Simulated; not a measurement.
# CuCl: electron bands by LDA, PBEsol and PBE

Nantokite (CuCl), cubic, space group F4̄3m (No. 216), with a = 5.406 Å. The same cell and path were run with LDA, PBEsol and PBE. Each set has its zero at its own valence-band top.

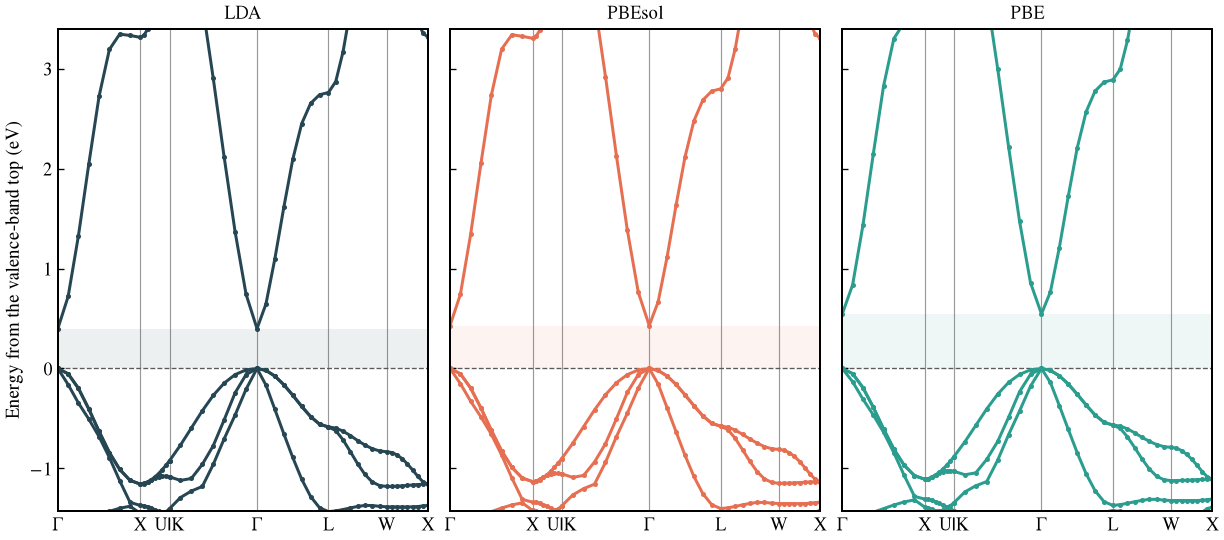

```
functional  gap on the path (eV)  smallest vertical gap (eV)  valence top  conduction bottom
       LDA                  0.40                        0.40            Γ                  Γ
    PBEsol                  0.43                        0.43            Γ                  Γ
       PBE                  0.55                        0.55            Γ                  Γ
```

PBE gives the widest gap on this path, 0.55 eV, and LDA the narrowest, 0.40 eV: 0.15 eV apart. Both band edges stay at the same points.

Values given without a source come from calculations.

What the underlying runs cost (CuCl, 2 atoms, k-mesh 12×12×12, cutoff 420 eV), all on 4 threads of Arm Neoverse V2, shared host:

| run | level | dense mesh | wall time |
| --- | --- | --- | --- |
| SCF | PBEsol | – | 1.6 s |
| SCF, dense-mesh levels and bands, from a saved state | PBEsol | 22×22×22 | 5.9 s |
| SCF | LDA | – | 1.5 s |
| SCF, dense-mesh levels and bands, from a saved state | LDA | 18×18×18 | 4.1 s |
| SCF | PBE | – | 1.4 s |
| SCF, dense-mesh levels and bands, from a saved state | PBE | 18×18×18 | 4.2 s |
